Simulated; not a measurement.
# B2O3 (Cmc2_1): the host for defect calculations, part 2 of 3

Before any defect goes in: B2O3 (Cmc2_1) at rest, and how it screens a charge.

Plane-wave PAW DFPT, PBEsol; dielectric tensors, Born charges and zone-centre modes of the host (the session's first sound run).

So far. Step 2 (Dielectric tensors of the host): The principal values of the electronic dielectric tensor are 2.97, 3.02 and 3.12. The principal values of the static dielectric tensor are 6.24, 6.26 and 6.32.

### Step 3. Defect free supercell relaxed in its symmetry

This step: plane-wave PAW DFT, PBEsol; relaxation of the defect-free supercell in its symmetry.

System of this step: B2O3 (Cmc2_1). The structure is orthorhombic, space group Cmc2_1 (No. 36). Conventional cell: a = 7.826 Å, b = 4.624 Å, c = 4.134 Å, α = 90.00°, β = 90.00°, γ = 90.00°. Nearest to B lie 4 O at 1.38 to 1.51 Å. O has 2 B at 1.38 Å nearest. O has 3 B at 1.50 to 1.51 Å nearest. Farther neighbours and most contacts between anions are not listed.

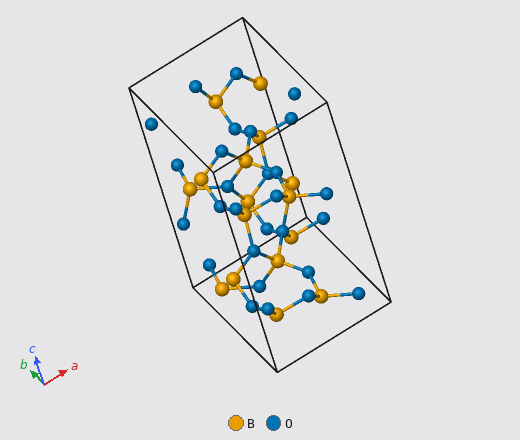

The cell of this step (boron orange, oxygen blue). Bonds to atoms that aren't drawn are left out. Some periodic images of atoms are drawn too.

pristine.symmetric/input.yaml

```yaml
crystal:
  lattice:
    - [0.0, -4.6242502893, -4.13440522]
    - [7.8261365242, 0.0, -4.13440522]
    - [7.8261365242, -4.6242502893, 0.0]
  atoms:
    - { symbol: B, position: [0.0541802713, 0.3781287252, 0.2870082522] }
    - { symbol: B, position: [0.0541802713, 0.3781287252, 0.7870082522] }
    - { symbol: B, position: [0.5541802713, 0.8781287252, 0.2870082522] }
    - { symbol: B, position: [0.5541802713, 0.8781287252, 0.7870082522] }
    - { symbol: B, position: [0.1281287252, 0.8041802713, 0.0306827513] }
    - { symbol: B, position: [0.1281287252, 0.8041802713, 0.5306827513] }
    - { symbol: B, position: [0.6281287252, 0.3041802713, 0.0306827513] }
    - { symbol: B, position: [0.6281287252, 0.3041802713, 0.5306827513] }
    - { symbol: B, position: [0.4629917478, 0.4693172487, 0.1958197287] }
    - { symbol: B, position: [0.4629917478, 0.4693172487, 0.6958197287] }
    - { symbol: B, position: [0.9629917478, 0.9693172487, 0.1958197287] }
    - { symbol: B, position: [0.9629917478, 0.9693172487, 0.6958197287] }
    - { symbol: B, position: [0.2193172487, 0.2129917478, 0.1218712748] }
    - { symbol: B, position: [0.2193172487, 0.2129917478, 0.6218712748] }
    - { symbol: B, position: [0.7193172487, 0.7129917478, 0.1218712748] }
    - { symbol: B, position: [0.7193172487, 0.7129917478, 0.6218712748] }
    - { symbol: O, position: [0.1275875859, 0.3724015514, 0.1275984486] }
    - { symbol: O, position: [0.1275875859, 0.3724015514, 0.6275984486] }
    - { symbol: O, position: [0.6275875859, 0.8724015514, 0.1275984486] }
    - { symbol: O, position: [0.6275875859, 0.8724015514, 0.6275984486] }
    - { symbol: O, position: [0.1224015514, 0.8775875859, 0.1224124141] }
    - { symbol: O, position: [0.1224015514, 0.8775875859, 0.6224124141] }
    - { symbol: O, position: [0.6224015514, 0.3775875859, 0.1224124141] }
    - { symbol: O, position: [0.6224015514, 0.3775875859, 0.6224124141] }
    - { symbol: O, position: [0.4605465122, 0.1208489277, 0.1697456833] }
    - { symbol: O, position: [0.4605465122, 0.1208489277, 0.6697456833] }
    - { symbol: O, position: [0.9605465122, 0.6208489277, 0.1697456833] }
    - { symbol: O, position: [0.9605465122, 0.6208489277, 0.6697456833] }
    - { symbol: O, position: [0.3708489277, 0.7105465122, 0.4988588768] }
    - { symbol: O, position: [0.3708489277, 0.7105465122, 0.9988588768] }
    - { symbol: O, position: [0.8708489277, 0.2105465122, 0.4988588768] }
    - { symbol: O, position: [0.8708489277, 0.2105465122, 0.9988588768] }
    - { symbol: O, position: [0.0802543167, 0.0011411232, 0.2894534878] }
    - { symbol: O, position: [0.0802543167, 0.0011411232, 0.7894534878] }
    - { symbol: O, position: [0.5802543167, 0.5011411232, 0.2894534878] }
    - { symbol: O, position: [0.5802543167, 0.5011411232, 0.7894534878] }
    - { symbol: O, position: [0.2511411232, 0.3302543167, 0.3791510723] }
    - { symbol: O, position: [0.2511411232, 0.3302543167, 0.8791510723] }
    - { symbol: O, position: [0.7511411232, 0.8302543167, 0.3791510723] }
    - { symbol: O, position: [0.7511411232, 0.8302543167, 0.8791510723] }
basis:
  ecutwfc: 420
  xc_grid: 2
hamiltonian:
  xc: pbesol
kpoints:
  mp_grid: { grid: [1, 1, 1] }
scf:
  occupations: { method: fermi_dirac, width: 0.01 }
  max_iter: 100
  lower_state_search: "off"
output:
  forces: true
relax:
  f_tol: 0.015
  max_steps: 60
  escape_saddle: false
checkpoint:
  write: "../pristine.symmetric.run"
  compress: false
  write_wavefunctions: false
  write_every: 100000
```

Started as:

```sh
> dft run input.yaml --threads 4 --pin off --max-ram 9420MiB --backend cpu --events-out ev --progress --plain --runs-dir out
```

Numbers of over 12 decimals in the logs are rounded to 6 here.

The program printed:

```text
[...]
Crystal: 40 atoms, lattice volume = 299.248 Å³
Basis set: ecut = 420 eV, 5865 PW (Γ), exchange–correlation on 90×120×128 points (8 copies of the dense FFT grid, shifted against one another)
Bands: 136, of which v1, the nominal top of the filled ones, is band 96 counted from 1 (95 counted from 0)
Symmetry: 16 space group operations
[...]
k-points: 1
[...]
SCF iter   1: F=—  HF=-15939.335877 eV  |F-HF|=—  |Δ(HF+E_count)|=         —  Δρ=1.02e-2  dr2=1.90e-1  ethr=1.77e-3  ⟨swp⟩=6.0  Hψ=591  notcnv=0  defer=5
[...]
SCF iter   6: F=-15939.285590 eV  HF=-15939.285590 eV  |F-HF|=2.70e-7  |Δ(HF+E_count)|=   6.03e-6  Δρ=1.09e-5  dr2=2.06e-7  ethr=2.93e-9  ⟨swp⟩=4.0  Hψ=384  notcnv=0
SCF 1 converged in 6 iterations: F = -15939.285590 eV  dr2 = 2.06e-7
[...]
relax step   1: F+E_penalty+E_count = -15939.28558989 eV  Δ(F+E_penalty+E_count) = +0.000e0 eV  max|allowed force component| = 7.261e-2 eV/Å  Δτ_max = 0.0000 Å  (6 SCF iters, dr2 threshold 5.63e-6 eV, accepted)
[... the SCF cycles and remarks between the steps are left out from here to the last step ...]
relax step   2: F+E_penalty+E_count = -15939.28752228 eV  Δ(F+E_penalty+E_count) = -1.932e-3 eV  max|allowed force component| = 4.575e-2 eV/Å  Δτ_max = 0.0017 Å  (4 SCF iters, dr2 threshold 3.30e-7 eV, accepted)
SCF iter   1: F=—  HF=-15939.288901 eV  |F-HF|=—  |Δ(HF+E_count)|=         —  Δρ=5.53e-4  dr2=4.76e-4  ethr=2.23e-6  ⟨swp⟩=3.0  Hψ=276  notcnv=0  defer=32
[...]
SCF iter   5: F=-15939.288828 eV  HF=-15939.288828 eV  |F-HF|=5.22e-9  |Δ(HF+E_count)|=   1.67e-7  Δρ=4.14e-6  dr2=2.86e-8  ethr=5.21e-11  ⟨swp⟩=4.0  Hψ=400  notcnv=0
SCF 3 converged in 5 iterations: F = -15939.288828 eV  dr2 = 2.86e-8
relax step   3: F+E_penalty+E_count = -15939.28882822 eV  Δ(F+E_penalty+E_count) = -1.306e-3 eV  max|allowed force component| = 9.096e-3 eV/Å  Δτ_max = 0.0029 Å  (5 SCF iters, accepted)
SCF converged after 5 iterations
Free energy (F): -15939.288828 eV
[...]
Internal energy: -15939.288828 eV  (E = F + TS)
E sigma→0 (E₀):  -15939.288828 eV
Fermi energy:    9.911370 eV
[...]
--- Forces (eV/Å), atoms counted from 1 ---
  atom   1  B      0.00909623     0.00519946    -0.00317874
  atom   2  B      0.00909623     0.00519946    -0.00317874
  atom   3  B      0.00909623     0.00519946    -0.00317874
  atom   4  B      0.00909623     0.00519946    -0.00317874
  atom   5  B     -0.00909623    -0.00519946    -0.00317874
  atom   6  B     -0.00909623    -0.00519946    -0.00317874
  atom   7  B     -0.00909623    -0.00519946    -0.00317874
  atom   8  B     -0.00909623    -0.00519946    -0.00317874
  atom   9  B      0.00909623    -0.00519946    -0.00317874
  atom  10  B      0.00909623    -0.00519946    -0.00317874
  atom  11  B      0.00909623    -0.00519946    -0.00317874
  atom  12  B      0.00909623    -0.00519946    -0.00317874
  atom  13  B     -0.00909623     0.00519946    -0.00317874
  atom  14  B     -0.00909623     0.00519946    -0.00317874
  atom  15  B     -0.00909623     0.00519946    -0.00317874
  atom  16  B     -0.00909623     0.00519946    -0.00317874
  atom  17  O      0.00000000    -0.00740509     0.00162608
  atom  18  O      0.00000000    -0.00740509     0.00162608
  atom  19  O      0.00000000    -0.00740509     0.00162608
  atom  20  O      0.00000000    -0.00740509     0.00162608
  atom  21  O     -0.00000000     0.00740509     0.00162608
  atom  22  O     -0.00000000     0.00740509     0.00162608
  atom  23  O     -0.00000000     0.00740509     0.00162608
  atom  24  O     -0.00000000     0.00740509     0.00162608
  atom  25  O     -0.00103560    -0.00102360     0.00237390
  atom  26  O     -0.00103560    -0.00102360     0.00237390
  atom  27  O     -0.00103560    -0.00102360     0.00237390
  atom  28  O     -0.00103560    -0.00102360     0.00237390
  atom  29  O      0.00103560     0.00102360     0.00237390
  atom  30  O      0.00103560     0.00102360     0.00237390
  atom  31  O      0.00103560     0.00102360     0.00237390
  atom  32  O      0.00103560     0.00102360     0.00237390
  atom  33  O     -0.00103560     0.00102360     0.00237390
  atom  34  O     -0.00103560     0.00102360     0.00237390
  atom  35  O     -0.00103560     0.00102360     0.00237390
  atom  36  O     -0.00103560     0.00102360     0.00237390
  atom  37  O      0.00103560    -0.00102360     0.00237390
  atom  38  O      0.00103560    -0.00102360     0.00237390
  atom  39  O      0.00103560    -0.00102360     0.00237390
  atom  40  O      0.00103560    -0.00102360     0.00237390
  max |Σ_I F_I| component: 1.31e-4 eV/Å
--- Relaxed structure (3 steps of the walk, 3 accepted, 0 SCFs on fresh bases) ---
  F+E_penalty+E_count = -15939.28882822 eV   max|allowed force component| = 9.096e-3 eV/Å
  atoms:
    - { symbol: B, position: [0.054082, 0.378558, 0.286483] }
    - { symbol: B, position: [0.054082, 0.378558, 0.786483] }
    - { symbol: B, position: [0.554082, 0.878558, 0.286483] }
    - { symbol: B, position: [0.554082, 0.878558, 0.786483] }
    - { symbol: B, position: [0.128558, 0.804082, 0.030877] }
    - { symbol: B, position: [0.128558, 0.804082, 0.530877] }
    - { symbol: B, position: [0.628558, 0.304082, 0.030877] }
    - { symbol: B, position: [0.628558, 0.304082, 0.530877] }
    - { symbol: B, position: [0.463517, 0.469123, 0.195918] }
    - { symbol: B, position: [0.463517, 0.469123, 0.695918] }
    - { symbol: B, position: [0.963517, 0.969123, 0.195918] }
    - { symbol: B, position: [0.963517, 0.969123, 0.695918] }
    - { symbol: B, position: [0.219123, 0.213517, 0.121442] }
    - { symbol: B, position: [0.219123, 0.213517, 0.621442] }
    - { symbol: B, position: [0.719123, 0.713517, 0.121442] }
    - { symbol: B, position: [0.719123, 0.713517, 0.621442] }
    - { symbol: O, position: [0.126882, 0.372127, 0.127873] }
    - { symbol: O, position: [0.126882, 0.372127, 0.627873] }
    - { symbol: O, position: [0.626882, 0.872127, 0.127873] }
    - { symbol: O, position: [0.626882, 0.872127, 0.627873] }
    - { symbol: O, position: [0.122127, 0.876882, 0.123118] }
    - { symbol: O, position: [0.122127, 0.876882, 0.623118] }
    - { symbol: O, position: [0.622127, 0.376882, 0.123118] }
    - { symbol: O, position: [0.622127, 0.376882, 0.623118] }
    - { symbol: O, position: [0.460511, 0.121044, 0.169826] }
    - { symbol: O, position: [0.460511, 0.121044, 0.669826] }
    - { symbol: O, position: [0.960511, 0.621044, 0.169826] }
    - { symbol: O, position: [0.960511, 0.621044, 0.669826] }
    - { symbol: O, position: [0.371044, 0.710511, 0.498619] }
    - { symbol: O, position: [0.371044, 0.710511, 0.998619] }
    - { symbol: O, position: [0.871044, 0.210511, 0.498619] }
    - { symbol: O, position: [0.871044, 0.210511, 0.998619] }
    - { symbol: O, position: [0.080174, 0.001381, 0.289489] }
    - { symbol: O, position: [0.080174, 0.001381, 0.789489] }
    - { symbol: O, position: [0.580174, 0.501381, 0.289489] }
    - { symbol: O, position: [0.580174, 0.501381, 0.789489] }
    - { symbol: O, position: [0.251381, 0.330174, 0.378956] }
    - { symbol: O, position: [0.251381, 0.330174, 0.878956] }
    - { symbol: O, position: [0.751381, 0.830174, 0.378956] }
    - { symbol: O, position: [0.751381, 0.830174, 0.878956] }
```

It took 2.5 s on 4 threads of Arm Neoverse V1, shared host; peak memory 0.46 GiB.

Hardly anything moved in the relaxation; the energy changed by under 0.2 meV an atom.

### Step 4. Defect free supercell relaxed from displaced atoms

This step: plane-wave PAW DFT, PBEsol; relaxation of the defect-free supercell from random displacements, a test of the host's stability.

pristine.rattled/input.yaml, as its differences from pristine.symmetric/input.yaml of step 3:

```diff
@@ -61,6 +61,6 @@
   f_tol: 0.015
-  max_steps: 60
-  escape_saddle: false
+  max_steps: 120
+  random_displacement: { amplitude: 0.06, seed: 74 }
 checkpoint:
-  write: "../pristine.symmetric.run"
+  write: "../pristine.rattled.run"
   compress: false
```

The program printed:

```text
[...]
Crystal: 40 atoms, lattice volume = 299.248 Å³
Basis set: ecut = 420 eV, 5865 PW (Γ), exchange–correlation on 90×120×128 points (8 copies of the dense FFT grid, shifted against one another)
Bands: 136, of which v1, the nominal top of the filled ones, is band 96 counted from 1 (95 counted from 0)
Symmetry: 1 space group operations
k-points: 1
[...]
SCF iter   1: F=—  HF=-15937.501893 eV  |F-HF|=—  |Δ(HF+E_count)|=         —  Δρ=1.02e-2  dr2=1.95e-1  ethr=1.77e-3  ⟨swp⟩=6.0  Hψ=587  notcnv=0  defer=8
[...]
SCF iter   6: F=-15937.449936 eV  HF=-15937.449935 eV  |F-HF|=3.56e-7  |Δ(HF+E_count)|=   6.08e-6  Δρ=1.81e-5  dr2=1.00e-6  ethr=2.93e-9  ⟨swp⟩=4.0  Hψ=398  notcnv=0
SCF 1 converged in 6 iterations: F = -15937.449936 eV  dr2 = 1.00e-6
[...]
relax step   1: F+E_penalty+E_count = -15937.44993565 eV  Δ(F+E_penalty+E_count) = +0.000e0 eV  max|allowed force component| = 2.885e0 eV/Å  Δτ_max = 0.0000 Å  (6 SCF iters, dr2 threshold 5.63e-6 eV, accepted)
[...]
relax step   2: F+E_penalty+E_count = -15938.73956887 eV  Δ(F+E_penalty+E_count) = -1.290e0 eV  max|allowed force component| = 1.551e0 eV/Å  Δτ_max = 0.0491 Å  (5 SCF iters, dr2 threshold 1.00e-4 eV, accepted)
relax step   3: F+E_penalty+E_count = -15939.28835255 eV  Δ(F+E_penalty+E_count) = -5.488e-1 eV  max|allowed force component| = 3.940e-2 eV/Å  Δτ_max = 0.0522 Å  (6 SCF iters, dr2 threshold 1.00e-4 eV, accepted)
relax step   4: F+E_penalty+E_count = -15939.28835526 eV  Δ(F+E_penalty+E_count) = -2.704e-6 eV  max|allowed force component| = 3.957e-2 eV/Å  Δτ_max = 0.0000 Å  (4 SCF iters, accepted)
SCF iter   1: F=—  HF=-15939.288930 eV  |F-HF|=—  |Δ(HF+E_count)|=         —  Δρ=5.92e-4  dr2=4.21e-4  ethr=3.86e-6  ⟨swp⟩=3.0  Hψ=277  notcnv=0  defer=32
[...]
SCF iter   5: F=-15939.288894 eV  HF=-15939.288894 eV  |F-HF|=2.78e-8  |Δ(HF+E_count)|=   1.40e-7  Δρ=6.21e-6  dr2=6.54e-8  ethr=5.21e-11  ⟨swp⟩=4.0  Hψ=425  notcnv=0
SCF 5 converged in 5 iterations: F = -15939.288894 eV  dr2 = 6.54e-8
relax step   5: F+E_penalty+E_count = -15939.28889389 eV  Δ(F+E_penalty+E_count) = -5.386e-4 eV  max|allowed force component| = 1.744e-3 eV/Å  Δτ_max = 0.0049 Å  (5 SCF iters, accepted)
SCF converged after 5 iterations
Free energy (F): -15939.288894 eV
[...]
Internal energy: -15939.288894 eV  (E = F + TS)
E sigma→0 (E₀):  -15939.288894 eV
Fermi energy:    9.912730 eV
[...]
--- Forces (eV/Å), atoms counted from 1 ---
  atom   1  B     -0.00051205    -0.00047465    -0.00100916
  atom   2  B     -0.00035466     0.00115769    -0.00102603
  atom   3  B     -0.00073942    -0.00009978    -0.00114316
  atom   4  B     -0.00062291     0.00089933    -0.00174247
  atom   5  B      0.00065396     0.00001127    -0.00093339
  atom   6  B      0.00070495     0.00025026    -0.00112874
  atom   7  B     -0.00089528     0.00004335    -0.00068897
  atom   8  B      0.00051832    -0.00055782    -0.00087189
  atom   9  B     -0.00086790     0.00116237    -0.00030659
  atom  10  B      0.00028023     0.00020562    -0.00101254
  atom  11  B     -0.00018291    -0.00066356    -0.00077989
  atom  12  B     -0.00085140    -0.00049273    -0.00159890
  atom  13  B      0.00017954     0.00025173    -0.00053931
  atom  14  B      0.00161829     0.00048799    -0.00076113
  atom  15  B      0.00050255    -0.00021168    -0.00140594
  atom  16  B      0.00002631    -0.00076920    -0.00038960
  atom  17  O      0.00098033     0.00044965     0.00052634
  atom  18  O     -0.00041794     0.00074783     0.00128917
  atom  19  O     -0.00008773     0.00078643     0.00028084
  atom  20  O     -0.00028232     0.00093616     0.00071335
  atom  21  O     -0.00061011    -0.00074041     0.00057951
  atom  22  O      0.00125078    -0.00082686     0.00106491
  atom  23  O     -0.00013565    -0.00050319     0.00052681
  atom  24  O     -0.00019020    -0.00076885     0.00135752
  atom  25  O     -0.00027812    -0.00006907     0.00004901
  atom  26  O     -0.00139096     0.00034455     0.00135043
  atom  27  O      0.00058269     0.00079252     0.00066849
  atom  28  O     -0.00024895     0.00060451     0.00101912
  atom  29  O     -0.00034968    -0.00075503     0.00067236
  atom  30  O      0.00040521    -0.00037294     0.00074423
  atom  31  O      0.00060581    -0.00011869     0.00035289
  atom  32  O      0.00024644    -0.00147591     0.00099519
  atom  33  O     -0.00054671     0.00010242     0.00036809
  atom  34  O     -0.00025586    -0.00049111     0.00037057
  atom  35  O      0.00000728    -0.00008194     0.00002663
  atom  36  O     -0.00021322    -0.00075755     0.00052836
  atom  37  O      0.00025985     0.00060159     0.00023443
  atom  38  O      0.00034068    -0.00006637     0.00067808
  atom  39  O      0.00044513     0.00019085     0.00087735
  atom  40  O      0.00043711     0.00026937     0.00012677
  max |Σ_I F_I| component: 6.27e-5 eV/Å
--- Relaxed structure (5 steps of the walk, 5 accepted, 0 SCFs on fresh bases) ---
  F+E_penalty+E_count = -15939.28889389 eV   max|allowed force component| = 1.744e-3 eV/Å
  atoms:
    - { symbol: B, position: [0.054263, 0.378243, 0.285992] }
    - { symbol: B, position: [0.054261, 0.378269, 0.785965] }
    - { symbol: B, position: [0.554245, 0.878272, 0.285974] }
    - { symbol: B, position: [0.554260, 0.878240, 0.786016] }
    - { symbol: B, position: [0.128793, 0.803712, 0.030350] }
    - { symbol: B, position: [0.128785, 0.803732, 0.530322] }
    - { symbol: B, position: [0.628783, 0.303749, 0.030320] }
    - { symbol: B, position: [0.628799, 0.303716, 0.530352] }
    - { symbol: B, position: [0.463714, 0.468794, 0.195451] }
    - { symbol: B, position: [0.463701, 0.468831, 0.695413] }
    - { symbol: B, position: [0.963684, 0.968841, 0.195406] }
    - { symbol: B, position: [0.963704, 0.968799, 0.695437] }
    - { symbol: B, position: [0.219344, 0.213179, 0.120879] }
    - { symbol: B, position: [0.219364, 0.213150, 0.620902] }
    - { symbol: B, position: [0.719353, 0.713147, 0.120913] }
    - { symbol: B, position: [0.719335, 0.713198, 0.620876] }
    - { symbol: O, position: [0.127171, 0.371645, 0.127504] }
    - { symbol: O, position: [0.127193, 0.371647, 0.627494] }
    - { symbol: O, position: [0.627180, 0.871628, 0.127519] }
    - { symbol: O, position: [0.627177, 0.871653, 0.627519] }
    - { symbol: O, position: [0.122155, 0.876650, 0.122509] }
    - { symbol: O, position: [0.122177, 0.876648, 0.622493] }
    - { symbol: O, position: [0.622185, 0.376641, 0.122510] }
    - { symbol: O, position: [0.622197, 0.376672, 0.622488] }
    - { symbol: O, position: [0.460736, 0.120699, 0.169263] }
    - { symbol: O, position: [0.460748, 0.120669, 0.669325] }
    - { symbol: O, position: [0.960756, 0.620660, 0.169302] }
    - { symbol: O, position: [0.960743, 0.620696, 0.669262] }
    - { symbol: O, position: [0.371206, 0.710227, 0.498108] }
    - { symbol: O, position: [0.371219, 0.710197, 0.998150] }
    - { symbol: O, position: [0.871217, 0.210195, 0.498141] }
    - { symbol: O, position: [0.871203, 0.210237, 0.998093] }
    - { symbol: O, position: [0.080388, 0.001044, 0.288924] }
    - { symbol: O, position: [0.080410, 0.001008, 0.788949] }
    - { symbol: O, position: [0.580406, 0.501003, 0.288961] }
    - { symbol: O, position: [0.580377, 0.501058, 0.788927] }
    - { symbol: O, position: [0.251579, 0.329831, 0.378488] }
    - { symbol: O, position: [0.251557, 0.329882, 0.878452] }
    - { symbol: O, position: [0.751539, 0.829903, 0.378454] }
    - { symbol: O, position: [0.751570, 0.829837, 0.878493] }
```

It took 4.9 s on 4 threads; peak memory 0.46 GiB; 17 s of CPU time.

The steps of the relaxation:

| step | energy less that of the first step (eV) | largest force component (eV/Å) |
| --- | --- | --- |
| 1 | 0.0000 | 2.8848 |
| 2 | -1.2896 | 1.5509 |
| 3 | -1.8384 | 0.0394 |
| 4 | -1.8384 | 0.0396 |
| 5 | -1.8390 | 0.0017 |

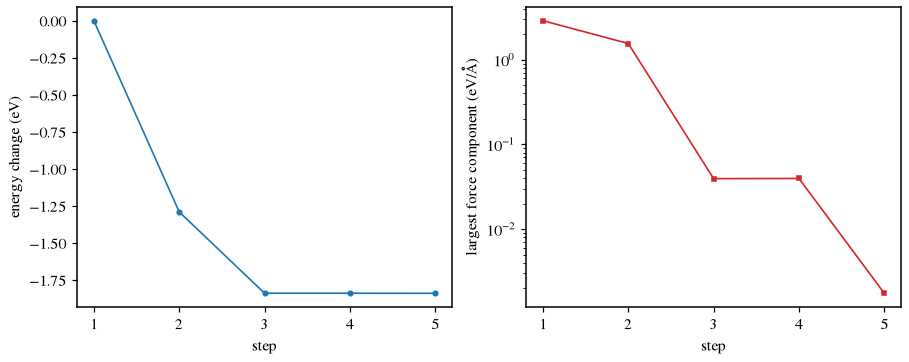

Energy and largest force along the relaxation.

The relaxation ends 46 meV an atom lower than the displaced start, with a largest force component of 0.0017 eV/Å.

(Continued in part 3 of 3.)

[Logs are printed without paths, hosts, clocks, repeated set-up lines and the standing remarks that a program may print on its own settings, such as how far it seeks lower states.]

[Hosts, paths, dates, database ids (printed as entryN), source tags and the programs' standing remarks are cut or masked in the printed files.]

[Runs of the host that timed out are not shown.]

[For some hosts the program warned that the k-mesh of the response run may be too coarse for force constants and the static dielectric constant; such warnings are not always shown.]
